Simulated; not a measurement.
# Cs₂SnBr₄: electron bands

A single layer of Cs₂SnBr₄ with a square cell, 6.0 Å from its lowest to its highest nuclei, with a = 5.839 Å in the plane. The plot shows bands taken from a PBE calculation with spin–orbit coupling by the program (a plane-wave cutoff of 420 eV and 6 × 6 × 1 k-points). Zero is the top of the valence band.

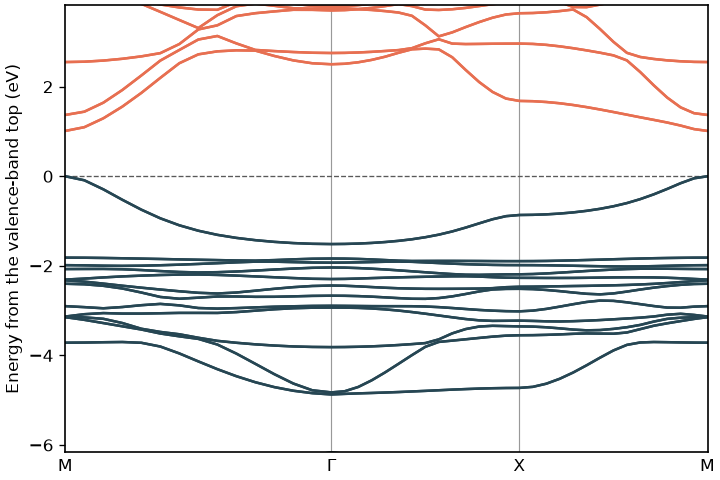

Both band edges lie at M on this path. The smallest gap on the path, 1.01 eV, is a vertical one to within 0.01 eV. The uppermost valence band stands alone and spans 1.5 eV. A gap of 0.3 eV parts them from the next set. Gaps from PBE tend to fall short of measured ones, often by a third or more.

| point | highest filled (eV) | lowest empty (eV) | difference (eV) |
| --- | --- | --- | --- |
| M | 0.00 | 1.01 | 1.01 |
| Γ | −1.51 | 2.50 | 4.01 |
| X | −0.86 | 1.68 | 2.55 |

The run (SCF, fields at the nuclei and bands, PBE, spin-orbit, Cs2SnBr4, 7 atoms, k-mesh 6×6×1, cutoff 420 eV) took 6 min on 4 threads of Arm Neoverse V1, shared host.
